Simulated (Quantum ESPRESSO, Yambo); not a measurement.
# LiTaO3 (R3c): Bethe-Salpeter spectra with Yambo, part 2 of 3

Wanted: excitons and ε₂ of LiTaO3 (R3c).

Quantum ESPRESSO 7.5 and Yambo 5.3.0; LDA and many-body steps on it, plane waves. Known limits of the many-body steps: not at the basis limit; no spin-orbit coupling; bindings not settled in the k mesh.

So far. Step 4 (Screening and self-energy, 4×4×4 mesh, 189 bands …): The gap on the mesh goes from 3.82 eV to 5.76 eV, a correction of +1.94 eV. Step 5 (Excitons): The lowest state lies at 5.208 eV, 0.550 eV under the direct gap.

**6. Triplet (no exchange term)**

Level of this step: Bethe-Salpeter equation on LDA with a scissors shift, plane waves, norm-conserving pseudopotentials (Yambo).

bse4.in

```
optics
bss
bse
em1s
dipoles
rim_cut
RandQpts= 1000000
RandGvec= 1 RL
Chimod= "HARTREE"
BSKmod= "SEX"
BSEmod= "resonant"
BSSmod= "d"
BSENGexx= 1 RL
BSENGBlk= 6 Ry
% BSEQptR
 1 | 1 |
%
% BSEBands
 26 | 40 |
%
% BEnRange
 0 | 9 | eV
%
% BDmRange
 0.1 | 0.1 | eV
%
BEnSteps= 181
% BLongDir
 1 | 0 | 0 |
%
% BndsRnXs
 1 | 106 |
%
NGsBlkXs= 6 Ry
% LongDrXs
 1 | 1 | 1 |
%
% KfnQP_E
 1.941 | 1.0 | 1.0 |
%
WRbsWF
```

On the command line:

```bash
$ OMP_NUM_THREADS=2 mpirun -n 2 yambo -F bse4.in -J bse4,bse3_W -C bse4 > bse4.log
```

The program printed:

```text
 Yambo, version 5.3.0

 [02] CORE Variables Setup
 =========================

  [... cell, symmetries and grids as in the set-up ...]

  [02.05] Energies & Occupations
  ==============================

  [X] === General ===
  [X] Electronic Temperature                        :  0.000000  0.000000 [eV K]
  [X] Bosonic    Temperature                        :  0.000000  0.000000 [eV K]
  [X] Finite Temperature mode                       : no
  [X] El. density                                   :  0.64338E+24 [cm-3]
  [X] Fermi Level                                   :  7.176938 [eV]

  [X] === Gaps and Widths ===
  [X] Conduction Band Min                           :  3.816912 [eV]
  [X] Valence Band Max                              :  0.000000 [eV]
  [X] Filled Bands                                  :   34
  [X] Empty Bands                                   :   35  189
  [X] Direct Gap                                    :  3.816912 [eV]
  [X] Direct Gap localized at k                     :  1
  [X] Indirect Gap                                  :  3.816912 [eV]
  [X] Indirect Gap between kpts                     :  1  1
  [X] Last valence band width                       :  0.296142 [eV]
  [X] 1st conduction band width                     :  1.376699 [eV]

 [03] Transferred momenta grid and indexing
 ==========================================

 IBZ Q-points                                      :  14
 BZ  Q-points                                      :   64

 K/Q-points units:
 rlu = crystal or reduced units; cc = cartesian coordinates; iku = interal k-units

 Q [ 1]         [rlu]:  0.000000  0.000000  0.000000
 Q [ 2]         [rlu]: -0.10058E-16 -0.10058E-16  0.25000
 Q [ 3]         [rlu]:  0.20117E-16  0.20117E-16 -0.50000
[...]
[K+QP] === Gaps and Widths ===
  [K+QP] Conduction Band Min                        :  5.757912 [eV]
  [K+QP] Valence Band Max                           :  0.000000 [eV]
  [K+QP] Filled Bands                               :   34
  [K+QP] Empty Bands                                :   35  189
  [K+QP] Direct Gap                                 :  5.757912 [eV]
  [K+QP] Direct Gap localized at k                  :  1
  [K+QP] Indirect Gap                               :  5.757912 [eV]
  [K+QP] Indirect Gap between kpts                  :  1  1
  [K+QP] Last valence band width                    :  0.296142 [eV]
  [K+QP] 1st conduction band width                  :  1.376699 [eV]

  [coarse-grid] Minimum Bare Gap        [ev]:  3.816912
  [coarse-grid] Minimum Gap Correction  [ev]:  1.941000

  Eqp @ K [ 1]
  -66.82710 -66.82254 -41.43875 -41.43551 -33.49479 -33.49479 -33.45924 -33.38299
  -33.38299 -33.32740 -17.04632 -16.10386 -16.10386 -15.10115 -14.94341 -14.94341
  -4.770568 -4.676648 -4.676648 -4.336328 -4.336328 -4.050611 -2.321227 -2.321227
[...]
Eqp @ K [ 2]
[...]
Eqp @ K [ 3]
[...]
Eqp @ K [ 8]
[...]
Eqp @ K [ 9]
[...]
[... 37 further rows ...]
   18.72877  19.30818  19.84726  20.63415  20.90399  21.51052  22.25385  22.63490
   22.96652  23.60889  23.88831  24.80236  25.66998  26.25997  26.97790  27.95328

 [06] Dipoles
 ============

  [06.01] Setup: observables and procedures
  =========================================

  [WARNING] [r,Vnl^pseudo] included in position and velocity dipoles.

  [WARNING] In case H contains other non local terms, these are neglected

 [07] Static Dielectric Matrix
 =============================

    [08.01.05.02] Main kernel loop
    ==============================

    [08.01.05.03] Wave-Function Phases
    ==================================

    [BSE] WF phases found       :  83.88889 [o/o]

   [08.01.06] BSE solver(s) @q1
   ============================

   [08.01.07] Diago Solver @q1
   ===========================

 [11] Game Over & Game summary
```

The lowest triplet lies at 5.126 eV; without spin-orbit coupling triplets are dark, so no spectrum is read.

The program warns that the window of bands cuts a degenerate level, which breaks the symmetry of states and spectrum.

**7. Beyond Tamm-Dancoff**

bse5.in, as its differences from bse4.in of step 6:

```diff
@@ -10,5 +10,5 @@
 BSKmod= "SEX"
-BSEmod= "resonant"
+BSEmod= "coupling"
 BSSmod= "d"
-BSENGexx= 1 RL
+BSENGexx= 30 Ry
 BSENGBlk= 6 Ry
@@ -18,3 +18,3 @@
 % BSEBands
- 26 | 40 |
+ 29 | 40 |
 %
```

On the command line:

```bash
$ OMP_NUM_THREADS=2 mpirun -n 2 yambo -F bse5.in -J bse5,bse3_W -C bse5 > bse5.log
```

The program printed:

```text
 Yambo, version 5.3.0

 [02] CORE Variables Setup
 =========================

  [... cell, symmetries and grids as in the set-up ...]

  [02.05] Energies & Occupations
  ==============================

  [X] === General ===
  [X] Electronic Temperature                        :  0.000000  0.000000 [eV K]
  [X] Bosonic    Temperature                        :  0.000000  0.000000 [eV K]
  [X] Finite Temperature mode                       : no
  [X] El. density                                   :  0.64338E+24 [cm-3]
  [X] Fermi Level                                   :  7.176938 [eV]

  [X] === Gaps and Widths ===
  [X] Conduction Band Min                           :  3.816912 [eV]
  [X] Valence Band Max                              :  0.000000 [eV]
  [X] Filled Bands                                  :   34
  [X] Empty Bands                                   :   35  189
  [X] Direct Gap                                    :  3.816912 [eV]
  [X] Direct Gap localized at k                     :  1
  [X] Indirect Gap                                  :  3.816912 [eV]
  [X] Indirect Gap between kpts                     :  1  1
  [X] Last valence band width                       :  0.296142 [eV]
  [X] 1st conduction band width                     :  1.376699 [eV]

 [03] Transferred momenta grid and indexing
 ==========================================

 IBZ Q-points                                      :  14
 BZ  Q-points                                      :   64

 K/Q-points units:
 rlu = crystal or reduced units; cc = cartesian coordinates; iku = interal k-units

 Q [ 1]         [rlu]:  0.000000  0.000000  0.000000
 Q [ 2]         [rlu]: -0.10058E-16 -0.10058E-16  0.25000
 Q [ 3]         [rlu]:  0.20117E-16  0.20117E-16 -0.50000
[...]
[K+QP] Conduction Band Min                        :  5.757912 [eV]
  [K+QP] Valence Band Max                           :  0.000000 [eV]
  [K+QP] Filled Bands                               :   34
  [K+QP] Empty Bands                                :   35  189
  [K+QP] Direct Gap                                 :  5.757912 [eV]
  [K+QP] Direct Gap localized at k                  :  1
  [K+QP] Indirect Gap                               :  5.757912 [eV]
  [K+QP] Indirect Gap between kpts                  :  1  1
  [K+QP] Last valence band width                    :  0.296142 [eV]
  [K+QP] 1st conduction band width                  :  1.376699 [eV]

  [coarse-grid] Minimum Bare Gap        [ev]:  3.816912
  [coarse-grid] Minimum Gap Correction  [ev]:  1.941000

  Eqp @ K [ 1]
  -66.82710 -66.82254 -41.43875 -41.43551 -33.49479 -33.49479 -33.45924 -33.38299
  -33.38299 -33.32740 -17.04632 -16.10386 -16.10386 -15.10115 -14.94341 -14.94341
  -4.770568 -4.676648 -4.676648 -4.336328 -4.336328 -4.050611 -2.321227 -2.321227
[...]
Eqp @ K [ 2]
[...]
Eqp @ K [ 3]
[...]
Eqp @ K [ 8]
[...]
Eqp @ K [ 9]
[...]
[... 37 further rows ...]
   18.72877  19.30818  19.84726  20.63415  20.90399  21.51052  22.25385  22.63490
   22.96652  23.60889  23.88831  24.80236  25.66998  26.25997  26.97790  27.95328

 [06] Dipoles
 ============

  [06.01] Setup: observables and procedures
  =========================================

  [WARNING] [r,Vnl^pseudo] included in position and velocity dipoles.

  [WARNING] In case H contains other non local terms, these are neglected

 [07] Static Dielectric Matrix
 =============================

    [08.01.05.02] Main kernel loop
    ==============================

    [08.01.05.03] Wave-Function Phases
    ==================================

    [BSE] WF phases found       :  83.23413 [o/o]

   [08.01.06] BSE solver(s) @q1
   ============================

   [08.01.07] Diago Solver @q1
   ===========================

   [WARNING] Parallel non-herm diag not yet implemented. Switching to LK

 [11] Game Over & Game summary
```

This step gave:

```
transitions in the window                                      : 2304
direct gap of the transition levels                            : 5.758 eV
lowest state                                                   : 5.225 eV
first strong exciton (over a fiftieth of the strongest listed) : 5.271 eV
binding of the lowest state below the direct gap               : 0.5332 eV
Coulomb term of one mesh cell                                  : 0.4341 eV
```

The binding is 1.2 times the screened Coulomb term of one mesh cell (0.43 eV), so it is not shown settled.

The lowest state lies at 5.225 eV, 0.533 eV under the direct gap.

The ε₂ has structure finer than the step of the table below, so its rows give means over 0.5 eV, whole bins alone (the curve runs from 0 to 9 eV). Peaks (eV: height): BSE 5.80: 9.39, 8.80: 3.01; no electron-hole interaction 6.40: 6.51, 6.80: 7.56, 7.55: 7.69.

Field along x; broadening 0.1 eV; transition window only. Limits: finite bands, cutoff and mesh; no spin-orbit coupling; exciton not shown settled in the k mesh. Table of ε₂ by photon energy; means over each step:

```csv
photon energy (eV),BSE,no electron-hole interaction
0.5,0.00373,0.00280
1.0,0.00778,0.00578
1.5,0.0125,0.00914
2.0,0.0185,0.0132
2.5,0.0268,0.0183
3.0,0.0390,0.0251
3.5,0.0592,0.0349
4.0,0.0978,0.0502
4.5,0.193,0.0768
5.0,0.691,0.133
5.5,5.69,0.336
6.0,6.70,1.95
6.5,4.63,5.95
7.0,3.59,6.71
7.5,2.52,6.86
8.0,1.40,5.39
8.5,1.60,2.65
```

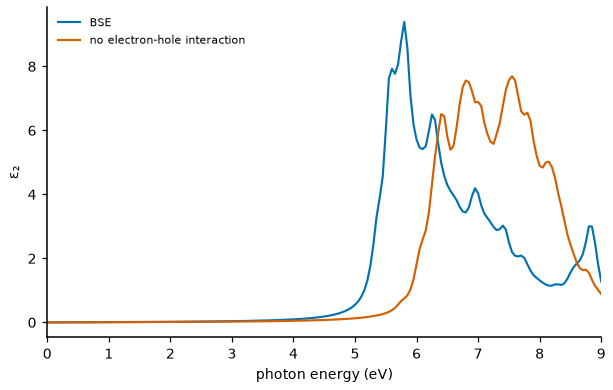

ε₂, plotted against photon energy.

The program warns that the window of bands cuts a degenerate level, which breaks the symmetry of states and spectrum.

**8. Finite momentum (q 2)**

bse6.in, as its differences from bse5.in of step 7:

```diff
@@ -10,3 +10,3 @@
 BSKmod= "SEX"
-BSEmod= "coupling"
+BSEmod= "resonant"
 BSSmod= "d"
@@ -15,6 +15,6 @@
 % BSEQptR
- 1 | 1 |
+ 2 | 2 |
 %
 % BSEBands
- 29 | 40 |
+ 27 | 40 |
 %
```

On the command line:

```bash
$ OMP_NUM_THREADS=2 mpirun -n 2 yambo -F bse6.in -J bse6,bse3_W -C bse6 > bse6.log
```

The program printed:

```text
 Yambo, version 5.3.0

 [02] CORE Variables Setup
 =========================

  [... cell, symmetries and grids as in the set-up ...]

  [02.05] Energies & Occupations
  ==============================

  [X] === General ===
  [X] Electronic Temperature                        :  0.000000  0.000000 [eV K]
  [X] Bosonic    Temperature                        :  0.000000  0.000000 [eV K]
  [X] Finite Temperature mode                       : no
  [X] El. density                                   :  0.64338E+24 [cm-3]
[...]
[06] Dipoles
 ============

  [06.01] Setup: observables and procedures
  =========================================

  [WARNING] [r,Vnl^pseudo] included in position and velocity dipoles.

  [WARNING] In case H contains other non local terms, these are neglected

 [07] Static Dielectric Matrix
 =============================

    [08.01.05.02] Main kernel loop
    ==============================

    [08.01.05.03] Wave-Function Phases
    ==================================

    [BSE] WF phases found       :  83.67347 [o/o]

   [08.01.06] BSE solver(s) @q2
   ============================

   [08.01.07] Diago Solver @q2
   ===========================

 [11] Game Over & Game summary
```

Numbers from this step:

```
transitions in the window                                      : 3072
lowest state                                                   : 5.251 eV
first strong exciton (over a fiftieth of the strongest listed) : 5.251 eV
```

The lowest state lies at 5.251 eV.

The program warns that the window of bands cuts a degenerate level, which breaks the symmetry of states and spectrum.

**9. Finite momentum (q 3)**

bse7.in, as its differences from bse6.in of step 8:

```diff
@@ -15,3 +15,3 @@
 % BSEQptR
- 2 | 2 |
+ 3 | 3 |
 %
```

On the command line:

```bash
$ OMP_NUM_THREADS=2 mpirun -n 2 yambo -F bse7.in -J bse7,bse3_W -C bse7 > bse7.log
```

The program printed:

```text
 Yambo, version 5.3.0

 [02] CORE Variables Setup
 =========================

  [... cell, symmetries and grids as in the set-up ...]

  [02.05] Energies & Occupations
  ==============================

  [X] === General ===
  [X] Electronic Temperature                        :  0.000000  0.000000 [eV K]
  [X] Bosonic    Temperature                        :  0.000000  0.000000 [eV K]
  [X] Finite Temperature mode                       : no
  [X] El. density                                   :  0.64338E+24 [cm-3]
[...]
[06] Dipoles
 ============

  [06.01] Setup: observables and procedures
  =========================================

  [WARNING] [r,Vnl^pseudo] included in position and velocity dipoles.

  [WARNING] In case H contains other non local terms, these are neglected

 [07] Static Dielectric Matrix
 =============================

    [08.01.05.02] Main kernel loop
    ==============================

    [08.01.05.03] Wave-Function Phases
    ==================================

    [BSE] WF phases found       :  83.67347 [o/o]

   [08.01.06] BSE solver(s) @q3
   ============================

   [08.01.07] Diago Solver @q3
   ===========================

 [11] Game Over & Game summary
```

This step gave:

| Property | Result |
| --- | --- |
| transitions in the window | 3072 |
| lowest state | 5.348 eV |
| first strong exciton (over a fiftieth of the strongest listed) | 5.388 eV |

The lowest state lies at 5.348 eV.

Longitudinal response along q; broadening 0.1 eV; transition window only; momentum transfer q number 3. Limits: finite bands, cutoff and mesh; no spin-orbit coupling; exciton not shown settled in the k mesh. Table of ε₂ by photon energy; read off at these points:

```csv
photon energy (eV),BSE,no electron-hole interaction
0.0,0.00493,0.00476
1.0,0.00661,0.00630
2.0,0.00935,0.00877
3.0,0.0144,0.0131
4.0,0.0260,0.0218
5.0,0.0781,0.0455
6.0,0.885,0.352
7.0,2.25,2.51
7.8,3.29,4.33
8.0,3.42,3.85
9.0,1.33,1.55
```

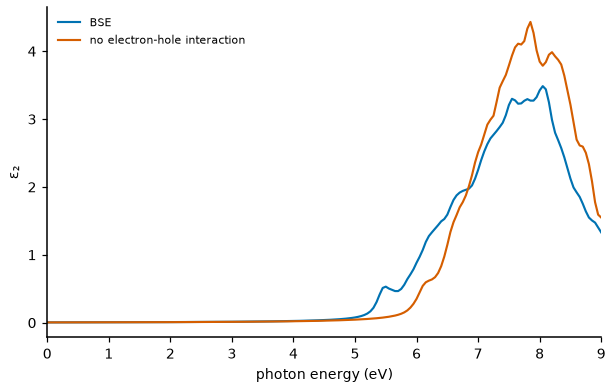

ε₂ against photon energy.

The program warns that the window of bands cuts a degenerate level, which breaks the symmetry of states and spectrum.

**10. RPA with local fields (no direct term)**

bse8.in

```
optics
bss
bse
em1s
dipoles
rim_cut
RandQpts= 1000000
RandGvec= 1 RL
Chimod= "HARTREE"
BSKmod= "HARTREE"
BSEmod= "resonant"
BSSmod= "h"
BSENGexx= 30 Ry
BSENGBlk= 6 Ry
% BSEQptR
 1 | 1 |
%
% BSEBands
 24 | 43 |
%
% BEnRange
 0 | 11 | eV
%
% BDmRange
 0.1 | 0.1 | eV
%
BEnSteps= 111
% BLongDir
 1 | 0 | 0 |
%
% BndsRnXs
 1 | 106 |
%
NGsBlkXs= 6 Ry
% LongDrXs
 1 | 1 | 1 |
%
% KfnQP_E
 1.941 | 1.0 | 1.0 |
%
BSHayTrs= -0.02
```

On the command line:

```bash
$ OMP_NUM_THREADS=2 mpirun -n 2 yambo -F bse8.in -J bse8,bse3_W -C bse8 > bse8.log
```

The program printed:

```text
 Yambo, version 5.3.0

 [02] CORE Variables Setup
 =========================

  [... cell, symmetries and grids as in the set-up ...]

  [02.05] Energies & Occupations
  ==============================

  [X] === General ===
  [X] Electronic Temperature                        :  0.000000  0.000000 [eV K]
  [X] Bosonic    Temperature                        :  0.000000  0.000000 [eV K]
  [X] Finite Temperature mode                       : no
  [X] El. density                                   :  0.64338E+24 [cm-3]
[...]
[08.02] BSE solver(s) @q1
  =========================

  [08.03] Haydock Solver in the optics basis @q1 using the hermitian scheme
  =========================================================================

  Accuracy (requested)      : -0.020000 [o/o]

  [WARNING] [EPS_extend] Possible inaccuracy in the EPS prolungation

  [WARNING] [EPS_extend] Possible inaccuracy in the EPS prolungation

  [WARNING] [EPS_extend] Possible inaccuracy in the EPS prolungation

[...]
[WARNING] [EPS_extend] Possible inaccuracy in the EPS prolungation

  [WARNING] [EPS_extend] Possible inaccuracy in the EPS prolungation
  Iterations                :  118

 [11] Game Over & Game summary
```

Numbers from this step:

```yaml
transitions_in_the_window: 6336
direct_gap_of_the_transition_levels: 5.758 eV
```

Field along x; broadening 0.1 eV; transition window only. Limits: finite bands, cutoff and mesh; no spin-orbit coupling. ε₂ against photon energy; read off at these points:

```csv
photon energy (eV),BSE,no electron-hole interaction
0.0,0.0126,0.0146
1.0,0.0164,0.0193
2.0,0.0224,0.0268
3.0,0.0329,0.0403
4.0,0.0545,0.0690
5.0,0.118,0.157
6.0,1.21,1.88
7.0,5.43,7.50
7.6,6.77,9.47
8.0,6.46,7.12
9.0,3.14,3.14
10.0,2.02,1.82
11.0,4.32,5.10
```

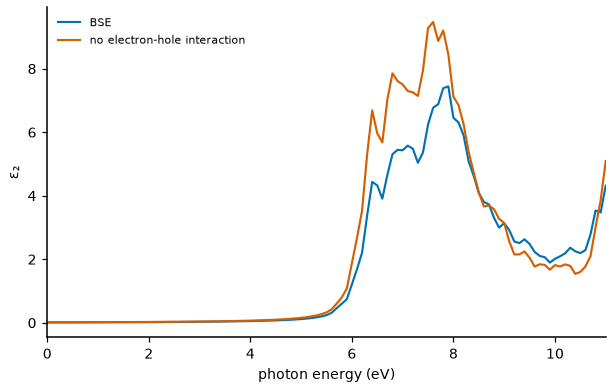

ε₂ against photon energy.

The program warns that the window of bands cuts a degenerate level, which breaks the symmetry of states and spectrum.

(Part 2 of 3 ends here.)

[Paths, hosts, dates, memory and timing lines, banners, echoed tables and standing remarks are left out of the program output.]

[Logs are printed without paths, hosts, clocks, repeated set-up lines and the standing remarks that a program may print on its own settings, such as how far it seeks lower states.]

[Runs of the session that timed out or met a known fault of the program may be left out.]

[Hosts, paths, dates, database ids (printed as entryN), source tags and the programs' standing remarks are cut or masked in the printed files.]
